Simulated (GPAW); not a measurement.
# SnSe2: plasmons and their dispersion

What would EELS show for SnSe2 at finite q?

Calculated with GPAW 26.7.0; DFT, LDA, plane-wave PAW (GPAW data sets), scalar-relativistic, RPA, finite momentum transfer.

### Step 1. Set-up

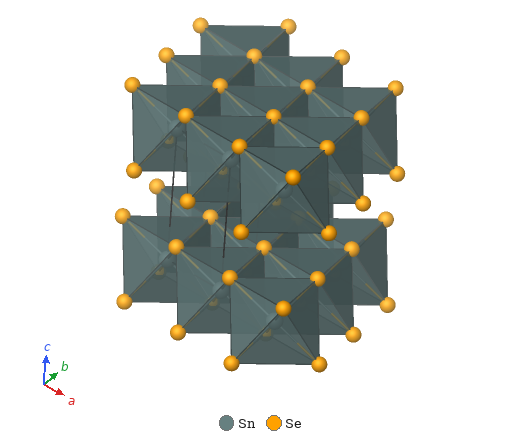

The starting structure, seen from a free direction (tin teal, selenium orange). 2×2×1 cells are drawn. Some periodic images of atoms are drawn too.

### Step 2. Ground state

First the ground state: is it a metal or has it a gap?

This step: DFT, LDA, plane-wave PAW (GPAW data sets), scalar-relativistic, ground state (GPAW 26.7.0).

gs.py reads:

```python
from ase import Atoms
from ase.dft.bandgap import bandgap
from gpaw import GPAW, PW, FermiDirac

atoms = Atoms(['Sn', 'Se', 'Se'],
              cell=[[3.810999999987, 0.000000000000, 0.000000000000],
                    [-1.905499999994, 3.300422813811, 0.000000000000],
                    [0.000000000000, 0.000000000000, 6.136000000000]],
              scaled_positions=[[0.000000000000, 0.000000000000, 0.000000000000],
                                [0.666666666667, 0.333333333333, 0.751000000000],
                                [0.333333333333, 0.666666666667, 0.249000000000]],
              pbc=[True, True, True])
atoms.calc = GPAW(mode=PW(450), xc='LDA', kpts={'size': (9, 9, 4), 'gamma': True},
                  occupations=FermiDirac(0.05), maxiter=150, txt='gs.txt')
print('energy (eV)', atoms.get_potential_energy())
print('Fermi level (eV)', atoms.calc.get_fermi_level())
print('valence electrons', atoms.calc.get_number_of_electrons())
print('gap (eV)', bandgap(atoms.calc, output=None)[0])
print('direct gap (eV)', bandgap(atoms.calc, direct=True, output=None)[0])
atoms.calc.write('gs.gpw')
```

The run is started by

```
$ OMP_NUM_THREADS=1 python gs.py
```

Numbers of over 12 decimals in the logs are rounded to 6 here.

What it wrote:

```text
__  _  _
 | _ |_)|_||  |
 |__||  | ||/\| - 26.7.0

Versions:
  Python: 3.12.14
  ASE:    3.29.0
  Numpy:  2.5.5
  Scipy:  1.18.1
  Libxc:  7.0.0

Input parameters:
  mode=PW(ecut=450.000000),
  kpts=MonkhorstPack(size=(9, 9, 4), gamma=True),
  maxiter=150,
  occupations=Occupations(name='fermi-dirac', width=0.05, fixmagmom=False),
  xc=XC(name='LDA')

Diagonalizing LCAO Hamiltonian
Converting LCAO to pw mode

[...]
|         15 |         9.385 |     0.000 |
|         16 |         9.385 |     0.000 |

Gap: 0.639 eV
Transition (v -> c):
  (s=0, k=7, n=12, [0.22, -0.11, 0.00]) -> (s=0, k=32, n=13, [0.44, 0.00, -0.25])
Direct/indirect transitions are different
Direct gap: 0.880 eV
Transition at: (s=0, k=0, n=12, [0.00, 0.00, 0.00])

--- standard output ---
energy (eV) -13.952031
Fermi level (eV) 5.209138
valence electrons 26.0
gap (eV) 0.639127
direct gap (eV) 0.880232
[key lines of the parts left out:]
Converged in 10 steps
Free energy:     -13.952069
dipole moment: (-6.404617, -11.093121, -20.623840)  # |e|*Ang
```

It took 18 s on 1 thread of Arm Neoverse V1, shared host; peak memory 0.17 GiB.

This step gave:

```
energy                 : -13.95 eV
Fermi energy           : 5.209 eV
gap on the k-mesh      : 0.6391 eV
direct gap on the mesh : 0.8802 eV
electrons              : 26
```

There is a gap, 0.64 eV on this mesh (points off the mesh can give less).

### Step 3. Bands for the response

At the fixed density, many empty bands are solved on the mesh of the response, since the spectrum sums over them.

This step: DFT, LDA, plane-wave PAW (GPAW data sets), scalar-relativistic, bands at fixed density (GPAW 26.7.0).

nscf.py reads:

```python
from ase.dft.bandgap import bandgap
from gpaw import GPAW, FermiDirac

calc = GPAW('gs.gpw').fixed_density(kpts={'size': (12, 12, 12), 'gamma': True}, nbands=57, convergence={'bands': 51},
                                    occupations=FermiDirac(0.001), txt='nscf.txt')
print('gap (eV)', bandgap(calc, output=None)[0])
print('direct gap (eV)', bandgap(calc, direct=True, output=None)[0])
print('top band over the Fermi level (eV)', min(calc.get_eigenvalues(kpt=k)[50] for k in range(len(calc.get_ibz_k_points()))) - calc.get_fermi_level())
calc.write('full.gpw', mode='all')
```

The run is started by

```
$ OMP_NUM_THREADS=1 python nscf.py
```

What it wrote:

```text
Diagonalizing LCAO Hamiltonian
Converting LCAO to pw mode
convergence criteria:
- Maximum integral of absolute [eigenst]ate change: 4e-08 eV^2 / valence electron
maximum number of iterations: 150

SCF iterations
|iter     |      energy | eigst |  dens |
|iter:   1||             | +3.62 |       |
|iter:   2||             | +2.33 |       |
|iter:   3||             | +1.34 |       |
[...]
|iter:  12||             | -6.42 |       |
|iter:  13||             | -7.04 |       |
|iter:  14||             | -7.54c|       |
SCF steps: 14
  __  _  _
 | _ |_)|_||  |
 |__||  | ||/\| - 26.7.0

Versions:
  Python: 3.12.14
  ASE:    3.29.0
  Numpy:  2.5.5
  Scipy:  1.18.1
  Libxc:  7.0.0

Input parameters:
  mode=PW(ecut=450.000000),
  convergence={'bands': 51},
  gpts=array([20, 20, 32]),
  kpts=MonkhorstPack(size=(12, 12, 12), gamma=True),
  maxiter=150,
  nbands=57,
  occupations=Occupations(name='fermi-dirac', width=0.001, fixmagmom=False),
  parallel={},
  xc=XC(name='LDA')

--- standard output ---
gap (eV) 0.580630
direct gap (eV) 0.880232
top band over the Fermi level (eV) 29.072281
```

It took 6 min on 1 thread; peak memory 0.52 GiB.

This step gave:

| Property | Result |
| --- | --- |
| gap on the k-mesh | 0.5806 eV |

### Step 4. Loss at finite momentum

The inverse dielectric function at finite momentum is what electrons and inelastic X-rays measure.

This step: DFT, LDA, plane-wave PAW (GPAW data sets), scalar-relativistic, RPA, finite momentum transfer (GPAW 26.7.0).

eels.py reads:

```python
import numpy as np
from gpaw.response.df import DielectricFunction

df = DielectricFunction('full.gpw', frequencies={'type': 'nonlinear', 'domega0': 0.03, 'omega2': 8},
                        ecut=80,
                        eta=0.1,
                        nbands=51,
                        txt='df.txt')
for i, q_c in enumerate([[0.0000000000, 0.0000000000, 0.0833333333], [0.0000000000, 0.0000000000, 0.1666666667], [0.0000000000, 0.0000000000, 0.3333333333], [0.0000000000, 0.0000000000, 0.5000000000]]):
    df.get_eels_spectrum(xc='RPA', q_c=np.array(q_c), filename=f'eels_{i}.csv')
```

The run is started by

```
$ OMP_NUM_THREADS=1 python eels.py
```

What it wrote:

```text
Using integrator: PointIntegrator
NonLinearFrequencyDescriptor(from 0.000 to 54.352 eV, 476 points)
Nonperiodic BCs:  [False False False]
Using integrator: PointIntegrator
NonLinearFrequencyDescriptor(from 0.000 to 54.352 eV, 476 points)
Nonperiodic BCs:  [False False False]

Calculating chi0 body with:
    Ground state adapter containing:
    Number of spins: 1
    Number of kpoints: 1728
    Number of irreducible kpoints: 193
    Number of completely occupied states: 13
    Number of partially occupied states: 13

    Linear response parametrization:
    q_c: [0.0, 0.0, 0.0833333333]
    Number of frequency points: 476
    Planewave cutoff: 80.0
    Number of bands: 51
    Number of planewaves: 129
    Broadening (eta): 0.1

Integrating chi0 body.

Symmetries of q_c:
    Direct symmetries (Uq -> q): 6
    Indirect symmetries (TUq -> q): 0
In total 6 allowed symmetries.

372 groups of equivalent kpoints. 78.472222% reduction.

Integral kind: spectral function
```

It took 2.4 min on 1 thread; peak memory 0.6 GiB.

Read-outs, printed or worked out from the files:

```
centre of weight of the strongest loss peak in the window : 18.17 eV
```

The loss function −Im 1/ε(q,E) has structure finer than the step of the table below, so its rows give means over 2.5 eV, whole bins alone (the curve runs from 0 to 28.9 eV). Peaks (eV: height): q = 0.09 Å⁻¹ 18.27: 2.96; q = 0.17 Å⁻¹ 18.50: 2.92; q = 0.34 Å⁻¹ 18.50: 2.77; q = 0.51 Å⁻¹ 18.74: 2.53.

The momentum lies along (0.00, 0.00, 1.00); shown as far as the bands summed reach, 29 eV; sum at mesh points, not converged in k. The loss function −Im 1/ε(q,E) by energy loss; means over each step:

```csv
energy loss (eV),q = 0.09 Å⁻¹,q = 0.17 Å⁻¹,q = 0.34 Å⁻¹,q = 0.51 Å⁻¹
2.5,0.111,0.108,0.0955,0.0767
5.0,0.0997,0.0960,0.0854,0.0785
7.5,0.200,0.197,0.182,0.162
10.0,0.209,0.210,0.212,0.204
12.5,0.379,0.382,0.383,0.382
15.0,1.04,1.01,0.890,0.750
17.5,2.45,2.40,2.17,1.81
20.0,1.74,1.75,1.78,1.78
22.5,0.645,0.670,0.775,0.954
25.0,0.518,0.536,0.607,0.718
27.5,0.637,0.646,0.679,0.732
```

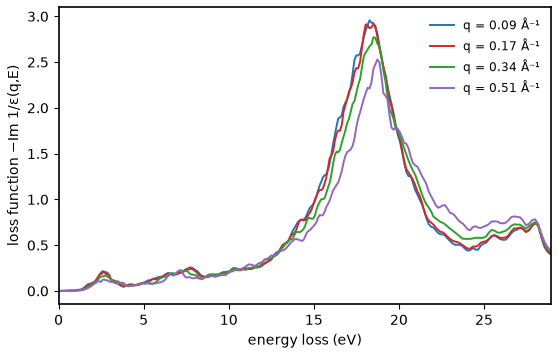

Loss function −Im 1/ε(q,E), plotted against energy loss.

### Step 5. Loss with ALDA

ALDA on top of RPA lets exchange and correlation respond too.

This step: DFT, LDA, plane-wave PAW (GPAW data sets), scalar-relativistic, linear-response TDDFT with the ALDA kernel, finite momentum transfer (GPAW 26.7.0).

eels.py reads:

```python
import numpy as np
from gpaw.response.df import DielectricFunction

df = DielectricFunction('full.gpw', frequencies={'type': 'nonlinear', 'domega0': 0.03, 'omega2': 8},
                        ecut=80,
                        eta=0.1,
                        nbands=51,
                        txt='df.txt')
for i, q_c in enumerate([[0.0000000000, 0.0000000000, 0.2500000000], [0.0000000000, 0.0000000000, 0.5000000000]]):
    df.get_eels_spectrum(xc='ALDA', q_c=np.array(q_c), filename=f'eels_{i}.csv')
```

The run is started by

```
$ OMP_NUM_THREADS=1 python eels.py
```

What it wrote:

```text
Using integrator: PointIntegrator
NonLinearFrequencyDescriptor(from 0.000 to 54.352 eV, 476 points)
Nonperiodic BCs:  [False False False]
Using integrator: PointIntegrator
NonLinearFrequencyDescriptor(from 0.000 to 54.352 eV, 476 points)
Nonperiodic BCs:  [False False False]

Calculating chi0 body with:
    Ground state adapter containing:
    Number of spins: 1
    Number of kpoints: 1728
    Number of irreducible kpoints: 193
    Number of completely occupied states: 13
    Number of partially occupied states: 13

    Linear response parametrization:
    q_c: [0.0, 0.0, 0.25]
    Number of frequency points: 476
    Planewave cutoff: 80.0
    Number of bands: 51
    Number of planewaves: 123
    Broadening (eta): 0.1

Integrating chi0 body.

Symmetries of q_c:
    Direct symmetries (Uq -> q): 6
    Indirect symmetries (TUq -> q): 0
In total 6 allowed symmetries.

372 groups of equivalent kpoints. 78.472222% reduction.

Integral kind: spectral function
```

The job ended after 76 s (1 thread; peak memory 1.4 GiB).

This step gave:

```
centre of weight of the strongest loss peak in the window : 18.25 eV
```

The loss function −Im 1/ε(q,E) has structure finer than the step of the table below, so its rows give means over 2 eV, whole bins alone (the curve runs from 0 to 28.9 eV). Peaks (eV: height): q = 0.26 Å⁻¹ 18.3: 3.05; q = 0.51 Å⁻¹ 18.7: 2.65.

The momentum lies along (0.00, 0.00, 1.00); shown as far as the bands summed reach, 29 eV; sum at mesh points, not converged in k. Loss function −Im 1/ε(q,E) against energy loss; means over each step:

```csv
energy loss (eV),q = 0.26 Å⁻¹,q = 0.51 Å⁻¹
2,0.0862,0.0613
4,0.0730,0.0727
6,0.135,0.121
8,0.185,0.158
10,0.206,0.207
12,0.305,0.347
14,0.659,0.577
16,1.45,1.14
18,2.74,2.22
20,1.80,1.83
22,0.835,1.11
24,0.554,0.739
26,0.640,0.744
```

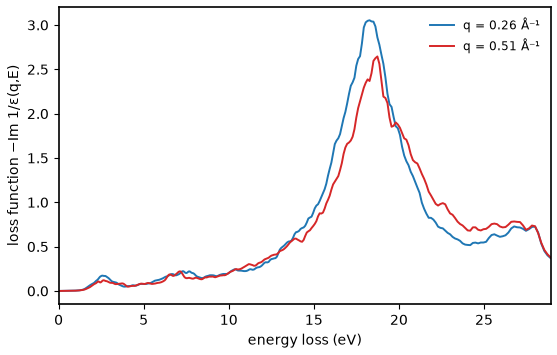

Loss function −Im 1/ε(q,E), plotted against energy loss.

### Step 6. What came out

```json
{"centre of weight of the strongest loss peak in the window (loss at finite momentum, q = 0.09 per Å)": "18.2 eV", "centre of weight of the strongest loss peak in the window (loss with ALDA, q = 0.26 per Å)": "18.2 eV"}
```

**Reading.** At q = 0.09 Å⁻¹ the loss function has distinct maxima near 2.6 eV, 18.3 eV and 28.0 eV. Loss at finite momentum: the centre of weight of the main loss peak, taken over the points above half height, moves from 18.2 eV at q = 0.09 Å⁻¹ to 18.8 eV at 0.51 Å⁻¹. Heights and fine structure depend on the k-mesh and the broadening typed. The window ends at 29 eV, and stronger loss can lie above it. Excitons are missing, and the LDA gap sets the onset of loss too low as a rule.

[Machine, clock and banner lines and Python warnings are left out of the logs.]

[Logs are printed without paths, hosts, clocks, repeated set-up lines and the standing remarks that a program may print on its own settings, such as how far it seeks lower states.]

[Hosts, paths, dates, database ids (printed as entryN), source tags and the programs' standing remarks are cut or masked in the printed files.]
